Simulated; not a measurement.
## Geometry relaxation of ReNCl4 (part 1 of 2)

- system: ReNCl4 (I4, 6 atoms in the cell)
- method: DFT, PBE-D3(BJ), plane waves, PAW, no spin polarisation

The structure derives from a Materials Project entry.

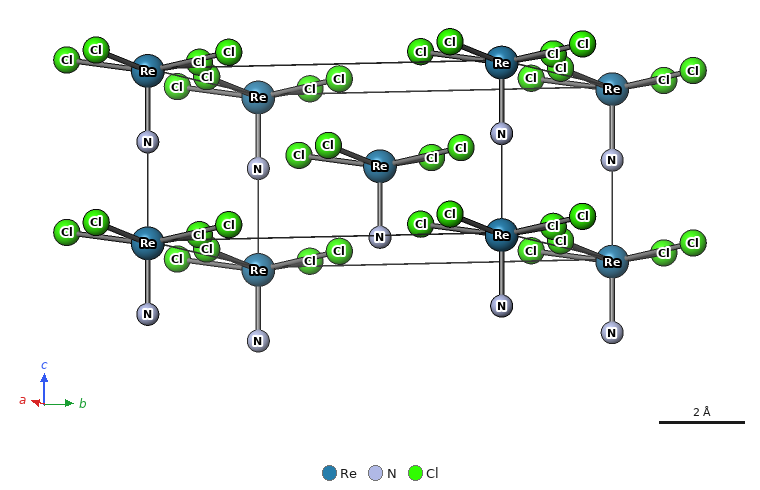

Fig. 1: The starting structure (ball-and-stick view of the cell 2 times as large as that of the calculation, set on its symmetry axes, seen at an oblique angle). An atom can appear more than once, as a periodic image.

Input file
```yaml
crystal:
  lattice:
    - [-4.401004, 4.401004, 2.052826]
    - [4.401004, -4.401004, 2.052826]
    - [4.401004, 4.401004, -2.052826]
  atoms:
    - { symbol: Re, position: [0.014421, 0.014421, 0.0] }
    - { symbol: "N", position: [0.426182, 0.426182, 0.0] }
    - { symbol: Cl, position: [0.178581, 0.860886, 0.182218] }
    - { symbol: Cl, position: [0.860886, 0.678668, 0.682305] }
    - { symbol: Cl, position: [0.996363, 0.178581, 0.317695] }
    - { symbol: Cl, position: [0.678668, 0.996363, 0.817782] }
kpoints:
  mp_grid: { grid: [6, 6, 6] }
hamiltonian:
  xc: pbe
  dispersion: d3bj
scf:
  occupations: { method: fermi_dirac, width: 0.02 }
relax:
  f_tol: 0.005
  cell: {}
output:
  write_density: true
  write_potential: true
  elf: true
  volumetric_format: npy
```

Run on 4 threads of Arm Neoverse V2, 24 GiB of memory available, shared host.

Launch command:
```bash
dft run input.yaml --threads 4 --pin off --max-ram 5529MiB --backend cpu --events-out ev --progress --plain --runs-dir out
```

The program's output
```
Engine: dft, aarch64-unknown-linux-gnu
Pseudopotentials: kind: paw
Pseudopotential: Re, paw, valence charge 15, recommended cutoff 420 eV (normal), Re.paw
Pseudopotential: N, paw, valence charge 5, recommended cutoff 420 eV (normal), N.paw
Pseudopotential: Cl, paw, valence charge 7, recommended cutoff 420 eV (normal), Cl.paw
Functional definition: PBE
  parameter kappa = 0.804
  parameter beta = 0.06672455060314922
  exchange = pbe_x(kappa = kappa, mu = beta*pi^2/3)
  correlation = pbe_c(beta = beta)
Crystal: 6 atoms, lattice volume = 159.043 Å³
Basis set: ecut = 420 eV, 3099 PW (Γ), exchange–correlation on 90×90×90 points (8 copies of the dense FFT grid, shifted against one another)
Bands: 30, of which v1, the nominal top of the filled ones, is band 24 counted from 1 (23 counted from 0)
Symmetry: 4 space group operations
Space group: I4 (ITA 79), of the structure as read, at distance tolerance 5.4e-5 Å
k-points: 36 of 216 (time reversal used)
Non-local potential: Re, projectors of the file, l = 0: 3, l = 1: 2, l = 2: 2, l = 3: 1
Non-local potential: N, projectors of the file, l = 0: 2, l = 1: 2, l = 2: 1
Non-local potential: Cl, projectors of the file, l = 0: 2, l = 1: 2, l = 2: 2
PAW form: soft (Blöchl's): semilocal exchange-correlation on the pseudo side does not see the compensation charge
PAW one-centre angular grid: Re, 590 points (default); XC on 64 Gauss nodes
PAW one-centre angular grid: N, 110 points (default); XC on 64 Gauss nodes
PAW one-centre angular grid: Cl, 110 points (default); XC on 64 Gauss nodes
Initial density: superposition of atomic densities (neutral atoms: chi_scale 0, normalization atom), corrected by the library's trained network
Initial wavefunctions: pseudopotential atomic-orbital guess
Functional: x = pbe(κ = 0.804, μ = 0.2195149727645171), c = pbe(β = 0.06672455060314922)
SCF iter   1: F=—  HF=-15573.899371 eV  |F-HF|=—  |Δ(HF+E_count)|=         —  Δρ=1.07e-2  dr2=1.90e-1  ethr=1.77e-3  ⟨swp⟩=6.8  Hψ=4954  notcnv=0  defer=1
preconditioner: auto → Resta (q_TF=auto, 2.234 Å⁻¹)  ε∞=4.9  [insulator: Δε(μ)=1.226 eV  Ē_g=9.382 eV  σ=0.020 eV  W_gap=1.00  n_scr=36 (ndim 8)  ℏωp=18.6 eV  f_vac=0.145  D(μ)=0.00/eV (n_scr^D=0)  ε∞_Penn≈4.9]
SCF iter   2: F=—  HF=-15573.878775 eV  |F-HF|=—  |Δ(HF+E_count)|=   2.06e-2  Δρ=8.45e-3  dr2=1.20e-1  ethr=3.97e-4  ⟨swp⟩=2.2  Hψ=2078  notcnv=0  defer=36
SCF iter   3: F=—  HF=-15573.862433 eV  |F-HF|=—  |Δ(HF+E_count)|=   1.63e-2  Δρ=3.53e-3  dr2=1.45e-2  ethr=2.49e-4  ⟨swp⟩=2.1  Hψ=1774  notcnv=0  defer=36
SCF iter   4: F=—  HF=-15573.858444 eV  |F-HF|=—  |Δ(HF+E_count)|=   3.99e-3  Δρ=7.46e-4  dr2=8.24e-4  ethr=3.01e-5  ⟨swp⟩=3.3  Hψ=2063  notcnv=0  defer=36
SCF iter   5: F=—  HF=-15573.858349 eV  |F-HF|=—  |Δ(HF+E_count)|=   9.51e-5  Δρ=2.13e-4  dr2=1.43e-4  ethr=1.72e-6  ⟨swp⟩=2.1  Hψ=1912  notcnv=0  defer=36
SCF iter   6: F=—  HF=-15573.858366 eV  |F-HF|=—  |Δ(HF+E_count)|=   1.72e-5  Δρ=6.80e-5  dr2=1.18e-5  ethr=2.97e-7  ⟨swp⟩=2.0  Hψ=1570  notcnv=0  defer=36
SCF iter   7: F=—  HF=-15573.858224 eV  |F-HF|=—  |Δ(HF+E_count)|=   1.42e-4  Δρ=2.12e-5  dr2=8.33e-7  ethr=2.45e-8  ⟨swp⟩=2.5  Hψ=1591  notcnv=0  defer=36
SCF iter   8: F=-15573.858226 eV  HF=-15573.858226 eV  |F-HF|=2.27e-8  |Δ(HF+E_count)|=   1.21e-6  Δρ=4.57e-6  dr2=5.84e-8  ethr=2.08e-10  ⟨swp⟩=6.9  Hψ=7122  notcnv=0
WARN: dispersion: an atom stands within reach of a switch of its C6 between two reference coordination numbers of its element: through that C6 alone, e_disp changes by 0.025 eV or more while the distances to its neighbours run over a stretch of 0.05 Å that contains this geometry (sites counted from 0 in the run's list of atoms or, in a supercell that it derives, in that cell's: here a list of 6) — site 0 (Re): coordination number 5.692 (about 5.58 to 5.81 with every neighbour 0.05 Å farther or nearer), switch near 5.808 between the references 1.810 (weight 1.00) and 9.805 (weight 0.00), e_disp changing by some 0.07 eV. This is how the published method behaves, and the energy and the forces stay consistent. Where you compare this geometry's total energy with another's, compare their components.e_disp too, and, where the geometries are yours to choose, keep both on one side of the switch, which a site's coordination number tells: a relaxation that ends in reach of it can search the other side under relax.adjacent_minimum: search, except where no move that the cell, the constraints and the symmetry allow carries the atom there
SCF 1 converged in 8 iterations: F = -15573.858226 eV  dr2 = 5.84e-8
  greatest PAW one-centre occupation: 1.000 electrons in one spin orbital (limit 2), on the Re atom at site 0 (counted from 0), in its partial waves of l = 0
relax step   1: F+E_penalty+E_count = -15573.85822572 eV  Δ(F+E_penalty+E_count) = +0.000e0 eV  max|allowed force component| = 6.952e-1 eV/Å  Δτ_max = 0.0000 Å  P = -1.791 GPa  Ω = 159.043 Å³  (8 SCF iters, dr2 threshold 1.00e-7 eV, accepted)
Crystal: 6 atoms, lattice volume = 146.814 Å³
Basis set: ecut = 420 eV, 2915 PW (Γ), exchange–correlation on 90×90×90 points (8 copies of the dense FFT grid, shifted against one another)
Initial density: handed on by an earlier stage of this run
Initial wavefunctions: those handed on with the density
iter 1 solved again at ethr=4.27e-4 eV; its pass at ethr=3.10e-3 eV (dr2=2.05e-1 eV) is discarded
SCF iter   1: F=—  HF=-15573.893187 eV  |F-HF|=—  |Δ(HF+E_count)|=         —  Δρ=9.38e-3  dr2=2.06e-1  ethr=4.27e-4  ⟨swp⟩=1.9  Hψ=5613  notcnv=0
preconditioner: auto → Resta (q_TF=auto, 2.264 Å⁻¹)  ε∞=5.2  [insulator: Δε(μ)=1.019 eV  Ē_g=9.485 eV  σ=0.020 eV  W_gap=1.00  n_scr=20 (ndim 8)  ℏωp=19.4 eV  f_vac=0.085  D(μ)=0.00/eV (n_scr^D=0)  ε∞_Penn≈5.2]
SCF iter   2: F=—  HF=-15573.859775 eV  |F-HF|=—  |Δ(HF+E_count)|=   3.34e-2  Δρ=5.34e-3  dr2=3.41e-2  ethr=4.27e-4  ⟨swp⟩=2.6  Hψ=1896  notcnv=0
SCF iter   3: F=—  HF=-15573.855046 eV  |F-HF|=—  |Δ(HF+E_count)|=   4.73e-3  Δρ=2.45e-3  dr2=8.55e-3  ethr=7.10e-5  ⟨swp⟩=2.0  Hψ=1980  notcnv=0  defer=30
SCF iter   4: F=—  HF=-15573.853888 eV  |F-HF|=—  |Δ(HF+E_count)|=   1.16e-3  Δρ=1.21e-3  dr2=3.09e-3  ethr=1.78e-5  ⟨swp⟩=2.1  Hψ=1810  notcnv=0  defer=36
SCF iter   5: F=—  HF=-15573.853479 eV  |F-HF|=—  |Δ(HF+E_count)|=   4.10e-4  Δρ=2.79e-4  dr2=1.78e-4  ethr=6.43e-6  ⟨swp⟩=1.2  Hψ=1140  notcnv=0  defer=36
SCF iter   6: F=—  HF=-15573.853398 eV  |F-HF|=—  |Δ(HF+E_count)|=   8.04e-5  Δρ=6.90e-5  dr2=9.88e-6  ethr=3.72e-7  ⟨swp⟩=2.7  Hψ=1617  notcnv=0  defer=36
SCF iter   7: F=—  HF=-15573.853406 eV  |F-HF|=—  |Δ(HF+E_count)|=   7.98e-6  Δρ=1.42e-5  dr2=9.69e-7  ethr=2.06e-8  ⟨swp⟩=2.0  Hψ=1572  notcnv=0  defer=36
SCF iter   8: F=-15573.853407 eV  HF=-15573.853407 eV  |F-HF|=5.70e-8  |Δ(HF+E_count)|=   5.56e-7  Δρ=6.91e-6  dr2=1.65e-7  ethr=1.25e-9  ⟨swp⟩=9.0  Hψ=7478  notcnv=0
WARN: dispersion: an atom stands within reach of a switch of its C6 between two reference coordination numbers of its element: through that C6 alone, e_disp changes by 0.025 eV or more while the distances to its neighbours run over a stretch of 0.05 Å that contains this geometry (sites counted from 0 in the run's list of atoms or, in a supercell that it derives, in that cell's: here a list of 6) — site 0 (Re): coordination number 5.812 (about 5.70 to 5.92 with every neighbour 0.05 Å farther or nearer), switch near 5.808 between the references 9.805 (weight 0.56) and 1.810 (weight 0.44), e_disp changing by some 0.13 eV. This is how the published method behaves, and the energy and the forces stay consistent. Where you compare this geometry's total energy with another's, compare their components.e_disp too, and, where the geometries are yours to choose, keep both on one side of the switch, which a site's coordination number tells: a relaxation that ends in reach of it can search the other side under relax.adjacent_minimum: search, except where no move that the cell, the constraints and the symmetry allow carries the atom there
SCF 2 converged in 8 iterations: F = -15573.853407 eV  dr2 = 1.65e-7
relax step   2: F+E_penalty+E_count = -15573.85340668 eV  Δ(F+E_penalty+E_count) = +4.819e-3 eV  max|allowed force component| = 2.660e0 eV/Å  Δτ_max = 0.0601 Å  P = +4.311 GPa  Ω = 146.814 Å³  energy of the carried Pulay correction = +5.712e-3 eV  (8 SCF iters, dr2 threshold 6.00e-7 eV, rejected (line search))
[... from here on the SCF iterations and repeated set-up lines of each step are left out, up to the last step ...]
SCF 3 converged in 10 iterations: F = -15573.893682 eV  dr2 = 3.58e-11
relax step   3: F+E_penalty+E_count = -15573.89368177 eV  Δ(F+E_penalty+E_count) = -3.546e-2 eV  max|allowed force component| = 4.300e-1 eV/Å  Δτ_max = 0.0302 Å  P = -1.316 GPa  Ω = 153.927 Å³  energy of the carried Pulay correction = +2.335e-3 eV  (10 SCF iters, accepted)
SCF 4 converged in 7 iterations: F = -15573.932711 eV  dr2 = 4.03e-7
relax step   4: F+E_penalty+E_count = -15573.93271117 eV  Δ(F+E_penalty+E_count) = -3.903e-2 eV  max|allowed force component| = 2.149e-1 eV/Å  Δτ_max = 0.0510 Å  P = +0.153 GPa  Ω = 145.547 Å³  energy of the carried Pulay correction = +6.330e-3 eV  (7 SCF iters, dr2 threshold 6.00e-7 eV, accepted)
SCF 5 converged in 7 iterations: F = -15573.940256 eV  dr2 = 1.27e-7
relax step   5: F+E_penalty+E_count = -15573.94025569 eV  Δ(F+E_penalty+E_count) = -7.545e-3 eV  max|allowed force component| = 3.517e-1 eV/Å  Δτ_max = 0.0345 Å  P = +1.185 GPa  Ω = 140.916 Å³  energy of the carried Pulay correction = +8.634e-3 eV  (7 SCF iters, dr2 threshold 6.00e-7 eV, accepted)
SCF 6 converged in 6 iterations: F = -15573.944243 eV  dr2 = 5.64e-8
relax step   6: F+E_penalty+E_count = -15573.94424312 eV  Δ(F+E_penalty+E_count) = -3.987e-3 eV  max|allowed force component| = 7.904e-2 eV/Å  Δτ_max = 0.0157 Å  P = +0.224 GPa  Ω = 140.729 Å³  energy of the carried Pulay correction = +8.729e-3 eV  (6 SCF iters, dr2 threshold 6.00e-7 eV, accepted)
SCF 7 converged in 6 iterations: F = -15573.946297 eV  dr2 = 1.39e-7
relax step   7: F+E_penalty+E_count = -15573.94629739 eV  Δ(F+E_penalty+E_count) = -2.054e-3 eV  max|allowed force component| = 6.017e-2 eV/Å  Δτ_max = 0.0109 Å  P = +0.178 GPa  Ω = 139.726 Å³  energy of the carried Pulay correction = +9.238e-3 eV  (6 SCF iters, dr2 threshold 6.00e-7 eV, accepted)
SCF 8 converged in 5 iterations: F = -15573.946744 eV  dr2 = 1.18e-7
relax step   8: F+E_penalty+E_count = -15573.94674436 eV  Δ(F+E_penalty+E_count) = -4.470e-4 eV  max|allowed force component| = 5.322e-2 eV/Å  Δτ_max = 0.0037 Å  P = +0.076 GPa  Ω = 139.640 Å³  energy of the carried Pulay correction = +9.281e-3 eV  (5 SCF iters, dr2 threshold 6.00e-7 eV, accepted)
SCF 9 converged in 4 iterations: F = -15573.946928 eV  dr2 = 2.22e-7
relax step   9: F+E_penalty+E_count = -15573.94692753 eV  Δ(F+E_penalty+E_count) = -1.832e-4 eV  max|allowed force component| = 2.067e-2 eV/Å  Δτ_max = 0.0044 Å  P = -0.072 GPa  Ω = 139.547 Å³  energy of the carried Pulay correction = +9.329e-3 eV  (4 SCF iters, dr2 threshold 2.87e-7 eV, accepted)
SCF 10 converged in 6 iterations: F = -15573.946353 eV  dr2 = 1.27e-8
relax step  10: F+E_penalty+E_count = -15573.94635264 eV  Δ(F+E_penalty+E_count) = +5.749e-4 eV  max|allowed force component| = 6.970e-2 eV/Å  Δτ_max = 0.0068 Å  P = +0.256 GPa  Ω = 139.567 Å³  energy of the carried Pulay correction = +9.318e-3 eV  (6 SCF iters, dr2 threshold 3.48e-8 eV, rejected (line search))
SCF 11 converged in 8 iterations: F = -15573.946936 eV  dr2 = 3.33e-11
relax step  11: F+E_penalty+E_count = -15573.94693596 eV  Δ(F+E_penalty+E_count) = -8.429e-6 eV  max|allowed force component| = 2.162e-3 eV/Å  Δτ_max = 0.0034 Å  P = +0.001 GPa  Ω = 139.611 Å³  energy of the carried Pulay correction = +9.296e-3 eV  (8 SCF iters, accepted)
SCF 12 converged in 7 iterations: F = -15573.941253 eV  dr2 = 1.49e-11
relax step  12: F+E_penalty+E_count = -15573.94125262 eV  Δ(F+E_penalty+E_count) = +5.683e-3 eV  max|allowed force component| = 2.592e-3 eV/Å  Δτ_max = 0.0000 Å  P = -0.049 GPa  Ω = 139.611 Å³  stress off target by 5.65e-2 GPa  SCF on the basis re-selected at this cell (its energy is not comparable with the rows above)  (7 SCF iters)
SCF 13 converged in 7 iterations: F = -15573.941601 eV  dr2 = 2.03e-9
relax step  13: F+E_penalty+E_count = -15573.94160097 eV  Δ(F+E_penalty+E_count) = -3.484e-4 eV  max|allowed force component| = 4.322e-3 eV/Å  Δτ_max = 0.0043 Å  P = -0.001 GPa  Ω = 139.124 Å³  energy of the carried Pulay correction = +2.597e-4 eV  (7 SCF iters, dr2 threshold 7.98e-9 eV, accepted)
iter 1 solved again at ethr=3.73e-7 eV; its pass at ethr=3.10e-3 eV (dr2=1.79e-4 eV) is discarded
SCF iter   1: F=—  HF=-15573.941542 eV  |F-HF|=—  |Δ(HF+E_count)|=         —  Δρ=9.07e-6  dr2=2.05e-8  ethr=3.73e-7  ⟨swp⟩=3.1  Hψ=8097  notcnv=0
eigensolver tolerance schedule: the retry pair's looser diagonalisation over-reported the residual by 8727.90 of it (diagonalisation noise at an unbounded share of the residual, at the tolerance the schedule requests for it); recorded, not acted on — ethr = c·dr2/N_el stays at c = 1.0e-1
preconditioner: auto → Resta (q_TF=auto, 2.285 Å⁻¹)  ε∞=5.3  [insulator: Δε(μ)=1.010 eV  Ē_g=9.569 eV  σ=0.020 eV  W_gap=1.00  n_scr=20 (ndim 8)  ℏωp=19.9 eV  f_vac=0.062  D(μ)=0.00/eV (n_scr^D=0)  ε∞_Penn≈5.3]
SCF iter   2: F=—  HF=-15573.941345 eV  |F-HF|=—  |Δ(HF+E_count)|=   1.97e-4  Δρ=4.86e-6  dr2=1.28e-8  ethr=4.28e-11  ⟨swp⟩=2.6  Hψ=2073  notcnv=0
SCF iter   3: F=—  HF=-15573.941345 eV  |F-HF|=—  |Δ(HF+E_count)|=   7.75e-9  Δρ=2.64e-6  dr2=5.62e-9  ethr=2.66e-11  ⟨swp⟩=2.0  Hψ=1305  notcnv=0
SCF iter   4: F=—  HF=-15573.941345 eV  |F-HF|=—  |Δ(HF+E_count)|=   2.46e-9  Δρ=5.00e-7  dr2=2.72e-10  ethr=1.17e-11  ⟨swp⟩=2.4  Hψ=1664  notcnv=0
SCF iter   5: F=—  HF=-15573.941345 eV  |F-HF|=—  |Δ(HF+E_count)|=  2.07e-10  Δρ=1.96e-7  dr2=7.88e-11  ethr=1.00e-12  ⟨swp⟩=1.0  Hψ=1080  notcnv=0
SCF iter   6: F=-15573.941345 eV  HF=-15573.941345 eV  |F-HF|=5.46e-12  |Δ(HF+E_count)|=  6.91e-11  Δρ=8.81e-8  dr2=1.74e-11  ethr=1.00e-12  ⟨swp⟩=5.2  Hψ=4632  notcnv=0
WARN: dispersion: an atom stands within reach of a switch of its C6 between two reference coordination numbers of its element: through that C6 alone, e_disp changes by 0.025 eV or more while the distances to its neighbours run over a stretch of 0.05 Å that contains this geometry (sites counted from 0 in the run's list of atoms or, in a supercell that it derives, in that cell's: here a list of 6) — site 0 (Re): coordination number 5.737 (about 5.62 to 5.85 with every neighbour 0.05 Å farther or nearer), switch near 5.808 between the references 1.810 (weight 0.99) and 9.805 (weight 0.01), e_disp changing by some 0.14 eV. This is how the published method behaves, and the energy and the forces stay consistent. Where you compare this geometry's total energy with another's, compare their components.e_disp too, and, where the geometries are yours to choose, keep both on one side of the switch, which a site's coordination number tells: a relaxation that ends in reach of it can search the other side under relax.adjacent_minimum: search, except where no move that the cell, the constraints and the symmetry allow carries the atom there
SCF 14 converged in 6 iterations: F = -15573.941345 eV  dr2 = 1.74e-11
relax step  14: F+E_penalty+E_count = -15573.94134514 eV  Δ(F+E_penalty+E_count) = +2.558e-4 eV  max|allowed force component| = 4.291e-3 eV/Å  Δτ_max = 0.0000 Å  P = -0.002 GPa  Ω = 139.124 Å³  stress off target by 3.79e-3 GPa  SCF on the basis re-selected at this cell (its energy is not comparable with the rows above)  (6 SCF iters)
```

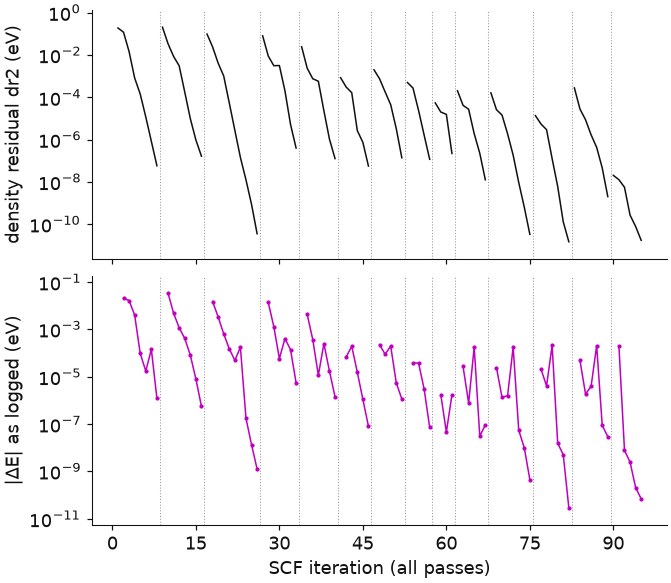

Fig. 2: Convergence of the self-consistent field: density residual dr2 and size of the energy change against the SCF iteration. The dotted lines part the SCF passes of the relaxation: geometry steps, rejected trials and re-solves on a re-selected basis. The 14 passes take 4 to 10 iterations each, 95 in all.

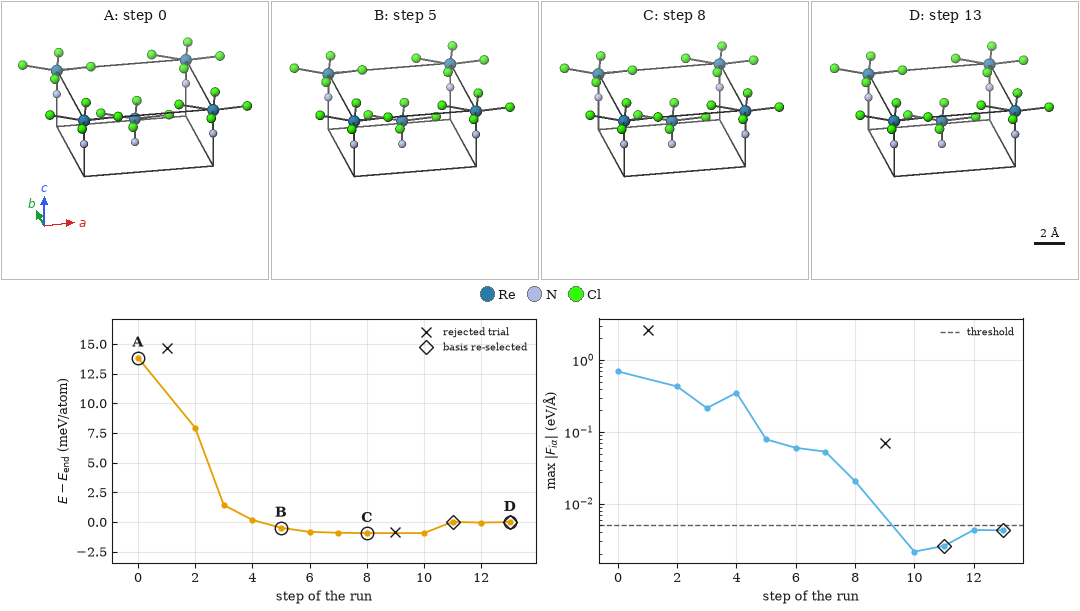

Fig. 3: Frames of the relaxation (ball-and-stick view of the cell 2 times as large as that of the calculation, set on its symmetry axes, with bonded neighbours outside it, seen at an oblique angle) above the curves, on which the letters mark them (the first geometry is step 0 here and step 1 in the log).

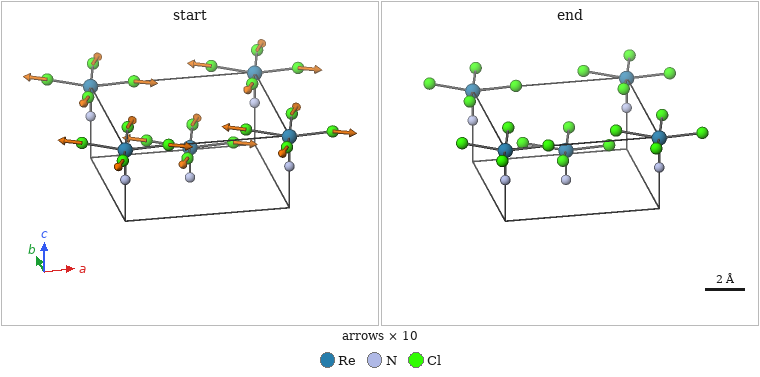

Fig. 4: Before (left) and after (right) the relaxation, at one scale (ball-and-stick view of the cell 2 times as large as that of the calculation, set on its symmetry axes, with bonded neighbours outside it, seen at an oblique angle). The orange arrows give the displacements (without the part carried along by the change of the cell), magnified 10 times. The energy falls by 13.9 meV per atom in 11 geometry steps. Largest force component: 0.7 eV/Å at the start, 0.0043 eV/Å at the end. Pressure: −1.79 GPa at the start and 0.00 GPa at the end. The line search rejected the trial steps at points 1, 9 (counted from 0) and went back. The basis was re-selected once at an unchanged geometry, which shifts the energy a little without any move. The largest moves relative to the cell, 0.13 Å, are those of Cl3, Cl4, Cl5 and Cl6. Largest moves by element: Cl 0.13 Å, Re 0.01 Å. N stays in place. The drawn cell changes as follows: a = b 8.802 → 8.258 Å (−6.2 %), c 4.106 → 4.081 Å (−0.6 %); the volume changes by −12.5 %. Distances before and after: Re1–N2 1.691 → 1.675 Å, Re1–Cl3 2.307 → 2.298 Å. The space group stays I4 (No. 79). The energy change given includes the shifts at the re-selections in mid-walk, which come without any move. A last SCF at the same geometry on a re-selected plane-wave basis shifts the energy by +0.0 meV per atom. (Atoms are counted from 1 in the order of the input.)

Cost: the PBE-D3(BJ) relaxation behind this (6 atoms in its input) took 46 s (wall time) on 4 threads of Arm Neoverse V2. The machine was shared, so the time is rough. The program was a development build.
